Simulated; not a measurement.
# MoS₂: single-point calculation

MoS₂ (6 atoms in the cell), computed with DFT, PBEsol, all-electron LAPW, scalar-relativistic; levels and slopes about the band extrema at the converged density, no spin polarisation.

The structure derives from an entry of the Crystallography Open Database.

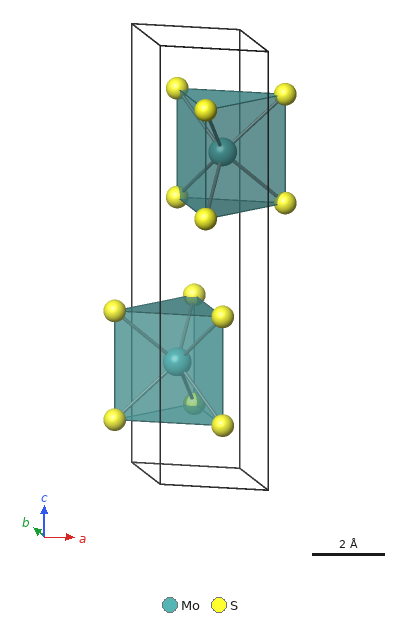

*The structure (polyhedral view of the cell of the calculation, seen slightly off an axis; polyhedra are completed across the faces of the cell).*

### Summary

| quantity | value |
| --- | --- |
| outcome | converged |
| space group (tolerance 0.01 Å) | P6₃/mmc (194) |
| electrons in bands (core shells apart) | 116 |
| free energy | −263626.5238 eV |
| Fermi energy | 11.979 eV |
| gap on the k-point mesh | 0.98 eV |
| hardware | 1 thread of Intel Xeon (Sapphire Rapids), 64 GiB of memory available, shared host |
| wall time | 90 s |
| peak memory | 0.7 GiB |

### The input
```yaml
crystal:
  lattice:
    - [3.14145933511, 0.0, 0.0]
    - [-1.57072966756, 2.72058358916, 0.0]
    - [0.0, 0.0, 12.57149069486]
  atoms:
    - { symbol: Mo, position: [0.333333333333, 0.666666666667, 0.25] }
    - { symbol: Mo, position: [0.666666666667, 0.333333333333, 0.75] }
    - { symbol: S, position: [0.333333333333, 0.666666666667, 0.625991257927] }
    - { symbol: S, position: [0.666666666667, 0.333333333333, 0.125991257927] }
    - { symbol: S, position: [0.333333333333, 0.666666666667, 0.874008742073] }
    - { symbol: S, position: [0.666666666667, 0.333333333333, 0.374008742073] }
kpoints:
  mp_grid: { grid: [6, 6, 2] }
scf:
  occupations: { method: fixed }
hamiltonian:
  xc: pbesol
  pseudopotentials: { kind: all_electron, lapw: { basis_error: 0.001 } }
output:
  eigenstates:
    kpoints:
      - [0.177446865, 0.177446861, -3.0e-09]
      - [0.179946759, 0.176196914, -3.0e-09]
      - [0.182446653, 0.174946967, -3.0e-09]
      - [0.187446441, 0.172447073, -3.0e-09]
      - [0.174946971, 0.178696808, -3.0e-09]
      - [0.172447077, 0.179946754, -3.0e-09]
      - [0.167447289, 0.182446648, -3.0e-09]
      - [0.177446865, 0.179611832, -3.0e-09]
      - [0.177446865, 0.181776804, -3.0e-09]
      - [0.177446865, 0.186106747, -3.0e-09]
      - [0.177446865, 0.175281889, -3.0e-09]
      - [0.177446865, 0.173116917, -3.0e-09]
      - [0.177446865, 0.168786974, -3.0e-09]
      - [0.177446865, 0.177446861, 0.010004072]
      - [0.177446865, 0.177446861, 0.020008146]
      - [0.177446865, 0.177446861, 0.040016295]
      - [0.177446865, 0.177446861, -0.010004077]
      - [0.177446865, 0.177446861, -0.020008151]
      - [0.177446865, 0.177446861, -0.0400163]
      - [0.179214557, 0.178093881, -3.0e-09]
      - [0.180982249, 0.178740901, -3.0e-09]
      - [0.184517633, 0.180034941, -3.0e-09]
      - [0.175679173, 0.17679984, -3.0e-09]
      - [0.173911481, 0.17615282, -3.0e-09]
      - [0.170376097, 0.17485878, -3.0e-09]
      - [0.179214557, 0.175032148, -3.0e-09]
      - [0.180982249, 0.172617436, -3.0e-09]
      - [0.184517633, 0.167788012, -3.0e-09]
      - [0.175679173, 0.179861573, -3.0e-09]
      - [0.173911481, 0.182276285, -3.0e-09]
      - [0.170376097, 0.187105709, -3.0e-09]
      - [0.179214557, 0.176563015, 0.007073946]
      - [0.180982249, 0.175679169, 0.014147895]
      - [0.184517633, 0.173911477, 0.028295793]
      - [0.175679173, 0.178330707, -0.007073951]
      - [0.173911481, 0.179214553, -0.0141479]
      - [0.170376097, 0.180982244, -0.028295798]
      - [0.177446865, 0.178977727, 0.007073946]
      - [0.177446865, 0.180508593, 0.014147895]
      - [0.177446865, 0.183570325, 0.028295793]
      - [0.177446865, 0.175915994, -0.007073951]
      - [0.177446865, 0.174385128, -0.0141479]
      - [0.177446865, 0.171323396, -0.028295798]
      - [0.333333333, 0.333333333, 0.0]
      - [0.335833227, 0.332083386, 0.0]
      - [0.338333121, 0.330833439, 0.0]
      - [0.343332909, 0.328333546, 0.0]
      - [0.330833439, 0.33458328, 0.0]
      - [0.328333546, 0.335833227, 0.0]
      - [0.323333758, 0.338333121, 0.0]
      - [0.333333333, 0.335498305, 0.0]
      - [0.333333333, 0.337663277, 0.0]
      - [0.333333333, 0.34199322, 0.0]
      - [0.333333333, 0.331168362, 0.0]
      - [0.333333333, 0.32900339, 0.0]
      - [0.333333333, 0.324673447, 0.0]
      - [0.333333333, 0.333333333, 0.010004074]
      - [0.333333333, 0.333333333, 0.020008149]
      - [0.333333333, 0.333333333, 0.040016298]
      - [0.333333333, 0.333333333, -0.010004074]
      - [0.333333333, 0.333333333, -0.020008149]
      - [0.333333333, 0.333333333, -0.040016298]
      - [0.335101025, 0.333980353, 0.0]
      - [0.336868717, 0.334627374, 0.0]
      - [0.340404101, 0.335921414, 0.0]
      - [0.331565641, 0.332686313, 0.0]
      - [0.329797949, 0.332039293, 0.0]
      - [0.326262566, 0.330745253, 0.0]
      - [0.335101025, 0.332449487, 0.007073949]
      - [0.336868717, 0.331565641, 0.014147898]
      - [0.340404101, 0.329797949, 0.028295795]
      - [0.331565641, 0.334217179, -0.007073949]
      - [0.329797949, 0.335101025, -0.014147898]
      - [0.326262566, 0.336868717, -0.028295795]
      - [0.333333333, 0.334864199, 0.007073949]
      - [0.333333333, 0.336395066, 0.014147898]
      - [0.333333333, 0.339456798, 0.028295795]
      - [0.334776648, 0.333861623, 0.005775855]
      - [0.336219962, 0.334389913, 0.01155171]
      - [0.339106591, 0.335446492, 0.02310342]
      - [0.331890019, 0.332805044, -0.005775855]
      - [0.330446704, 0.332276754, -0.01155171]
      - [0.327560076, 0.331220174, -0.02310342]
      - [0.0, 0.0, 0.0]
      - [0.002499894, -0.001249947, 0.0]
      - [0.004999788, -0.002499894, 0.0]
      - [0.009999576, -0.004999788, 0.0]
      - [0.0, 0.002164972, 0.0]
      - [0.0, 0.004329943, 0.0]
      - [0.0, 0.008659887, 0.0]
      - [0.0, 0.0, 0.010004074]
      - [0.0, 0.0, 0.020008149]
      - [0.0, 0.0, 0.040016298]
      - [0.001767692, 0.00064702, 0.0]
      - [0.003535384, 0.00129404, 0.0]
      - [0.007070768, 0.002588081, 0.0]
      - [0.001767692, -0.000883846, 0.007073949]
      - [0.003535384, -0.001767692, 0.014147898]
      - [0.007070768, -0.003535384, 0.028295795]
      - [0.0, 0.001530866, 0.007073949]
      - [0.0, 0.003061732, 0.014147898]
      - [0.0, 0.006123464, 0.028295795]
      - [0.001443314, 0.00052829, 0.005775855]
      - [0.002886629, 0.001056579, 0.01155171]
      - [0.005773258, 0.002113159, 0.02310342]
    de_dk: true
    e_range: [-3, 4.025125206953]
checkpoint:
  read: ck
  post_process_only: true
```

Run as:
```bash
dft run input.yaml --threads 1 --pin off --max-ram 3072MiB --backend cpu --events-out ev --progress --plain --runs-dir out
```

### The program's output
```
LAPW: plane waves up to 8.345 Å⁻¹, error target 1.0e-3 eV per atom; small_component_spin mean_spin; S in spheres of 1.062 Å, 14 of its electrons in bands, Dirac shells []; Mo in spheres of 1.330 Å, 30 of its electrons in bands, Dirac shells [] (how accurate: hamiltonian.pseudopotentials.lapw.basis_error, Limitations)
Engine: dft, x86_64-unknown-linux-gnu
Pseudopotentials: kind: all_electron
Pseudopotential: Mo, LAPW, valence charge 30, lapw/all_electron/scalar/gaussian/Mo, Koelling and Harmon's equation, gaussian nucleus
Pseudopotential: S, LAPW, valence charge 14, lapw/all_electron/scalar/gaussian/S, Koelling and Harmon's equation, gaussian nucleus
Functional definition: PBEsol
  exchange = pbesol_x
  correlation = pbesol_c
Crystal: 6 atoms, lattice volume = 107.444 Å³
Basis set: ecut = 265.29520713195546 eV, 1047 PW (Γ), exchange–correlation at level 2
Bands: 70, of which v1, the nominal top of the filled ones, is band 58 counted from 1 (57 counted from 0)
Symmetry: 24 space group operations
Space group: P63/mmc (ITA 194), of the structure as read, at distance tolerance 4.8e-5 Å
k-points: 14 of 72
Non-local potential: Mo, projectors of the file, none
Non-local potential: S, projectors of the file, none
Initial density: read from a saved state, or passed on in memory by an earlier SCF of this step, an earlier step, the calling program or the single point that the run made first
Stability of the state it starts from, as read at its close in the unpolarized treatment: not read negative (Ritz values of 1 − χ₀K, real part plus size of imaginary part, from 0.93 to 0.97, by its mixing steps under the symmetry group of the SCF that read it)
Initial wavefunctions: plane waves of lowest kinetic energy (no species holds an atomic orbital)
Functional: x = pbesol(κ = 0.804, μ = 0.12345679012345678), c = pbesol(β = 0.046)
NSCF: frozen V_eff on 14 k-points
the basis was enlarged: its passes take 2.2 MiB over the memory plan, 1 of 1 planned eigensolver slots
SCF 1: post-processed at a frozen density
NSCF: frozen V_eff on 105 k-points
post-processed at a frozen density (a non-self-consistent diagonalisation pass)
Frozen density: held to its close (this run's Kohn–Sham map moves it by 0.914 times the closing residual that it is held to, a close tighter than 2.5e-8 e/Å³ being held as that figure; up to 4 times is held)
Free energy (F): -263626.523800 eV
Harris-Foulkes:  -263626.523800 eV  (|F-HF|=5.82e-11)
Internal energy: -263626.523800 eV  (E = F + TS)
E sigma→0 (E₀):  -263626.523800 eV
Fermi energy:    11.979114 eV
--- Per-component energies (eV) ---
  E_band       = -13611.851607
  E_kinetic    = 271783.171531
  E_xc         = -9346.744146
  E_electrostatic = -526062.951185  (all electrons and nuclei)
  E_smearing   = -0.000000  (= −TS)
  E_closure    = 0.000000  (closes the sum)
  E_atoms      = -263579.759470  (free atoms, spherical and without spin; not in F)
  Σ components = -263626.523800   (vs F -263626.523800, Δ=0.00e0)
--- Band table (eV; the first three rows and the last of 14) ---
  k-point 0: bands = ["-363.9303", "-363.9303", "-363.9071", "-363.9071", "-363.9071", "-363.9071", "-206.0913", "-206.0913", "-206.0913", "-206.0913", "-206.0800", "-206.0800", "-206.0671", "-206.0671", "-206.0671", "-206.0671", "-193.4447", "-193.4447", "-193.4447", "-193.4447", "-138.5183", "-138.5183", "-138.5183", "-138.5183", "-138.5183", "-138.5183", "-138.5183", "-138.5183", "-138.4681", "-138.4681", "-138.4681", "-138.4681", "-49.3159", "-49.3159", "-23.5215", "-23.5214", "-23.2542", "-23.2542", "-23.2542", "-23.2542", "-2.9596", "-2.7511", "-1.6757", "-1.3228", "5.1431", "6.0179", "8.5894", "8.7613", "8.7613", "8.7699", "8.7699", "9.9043", "9.9043", "9.9364", "9.9364", "10.6703", "10.8448", "11.9791", "14.2563", "14.2563", "14.2762", "14.2762", "14.4753", "14.4753", "14.6053", "14.6053", "17.6323", "17.7508", "20.1774", "20.2278"]
  k-point 1: bands = ["-363.9303", "-363.9303", "-363.9071", "-363.9071", "-363.9071", "-363.9071", "-206.0913", "-206.0913", "-206.0913", "-206.0913", "-206.0800", "-206.0800", "-206.0671", "-206.0671", "-206.0671", "-206.0671", "-193.4447", "-193.4447", "-193.4447", "-193.4447", "-138.5183", "-138.5183", "-138.5183", "-138.5183", "-138.5183", "-138.5183", "-138.5183", "-138.5183", "-138.4681", "-138.4681", "-138.4681", "-138.4681", "-49.3159", "-49.3159", "-23.5215", "-23.5215", "-23.2542", "-23.2542", "-23.2542", "-23.2542", "-2.8672", "-2.8672", "-1.4893", "-1.4893", "5.5215", "5.5215", "8.7655", "8.7655", "8.7655", "8.7655", "9.4158", "9.4158", "9.9203", "9.9203", "9.9203", "9.9203", "11.6869", "11.6869", "14.2620", "14.2620", "14.2620", "14.2620", "14.5443", "14.5443", "14.5443", "14.5443", "17.6977", "17.6977", "20.3887", "20.3887"]
  k-point 2: bands = ["-363.9303", "-363.9303", "-363.9071", "-363.9071", "-363.9071", "-363.9071", "-206.0913", "-206.0913", "-206.0913", "-206.0913", "-206.0800", "-206.0800", "-206.0671", "-206.0671", "-206.0671", "-206.0671", "-193.4447", "-193.4447", "-193.4447", "-193.4447", "-138.5183", "-138.5183", "-138.5183", "-138.5183", "-138.5183", "-138.5183", "-138.5183", "-138.5183", "-138.4681", "-138.4681", "-138.4681", "-138.4681", "-49.3046", "-49.3046", "-23.4994", "-23.4994", "-23.3649", "-23.3649", "-23.2793", "-23.2793", "-2.5351", "-2.3324", "-1.4814", "-1.1708", "5.5906", "6.4302", "7.9041", "7.9547", "8.0082", "8.6951", "9.1867", "9.2110", "9.3207", "9.3637", "10.0102", "10.8163", "10.8431", "11.2791", "13.5761", "13.9843", "14.0415", "14.1326", "14.2127", "14.2587", "14.8301", "14.9396", "19.1316", "19.3713", "20.4572", "20.8361"]
  k-point 13: bands = ["-363.9303", "-363.9303", "-363.9071", "-363.9071", "-363.9071", "-363.9071", "-206.0913", "-206.0913", "-206.0913", "-206.0913", "-206.0800", "-206.0800", "-206.0671", "-206.0671", "-206.0671", "-206.0671", "-193.4447", "-193.4447", "-193.4447", "-193.4447", "-138.5183", "-138.5183", "-138.5183", "-138.5183", "-138.5183", "-138.5183", "-138.5183", "-138.5183", "-138.4681", "-138.4681", "-138.4681", "-138.4681", "-49.2649", "-49.2649", "-23.5800", "-23.5800", "-23.5300", "-23.5300", "-23.4216", "-23.4216", "-0.5350", "-0.5350", "-0.5149", "-0.5149", "5.7807", "5.7807", "6.6226", "6.6226", "7.1757", "7.1757", "7.6650", "7.6650", "8.5358", "8.5358", "9.1733", "9.1733", "11.3681", "11.3681", "13.1873", "13.1873", "14.3618", "14.3618", "15.0571", "15.0571", "16.4074", "16.4074", "18.6859", "18.6859", "19.2145", "19.2145"]
```

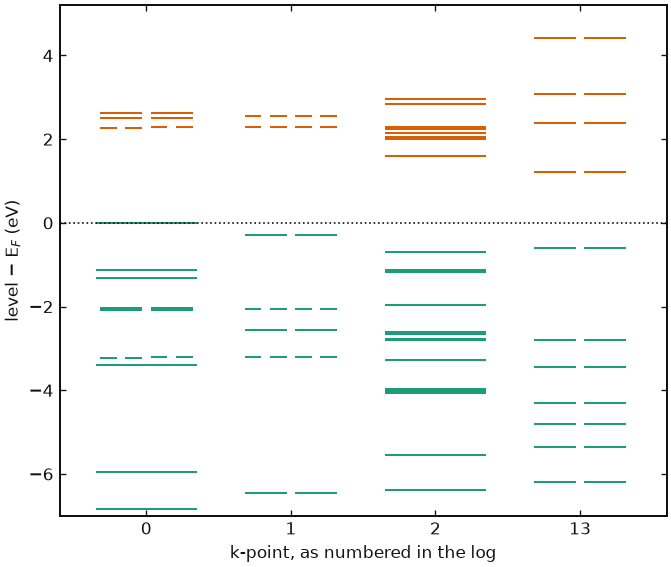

*Kohn–Sham levels near the Fermi level (dotted) at the few k-points that the log prints; levels within 0.02 eV of each other stand side by side.*

Among these points the highest filled and lowest empty levels are 1.21 eV apart; the gap on the full mesh, 0.98 eV, has an edge at a point that isn't printed.
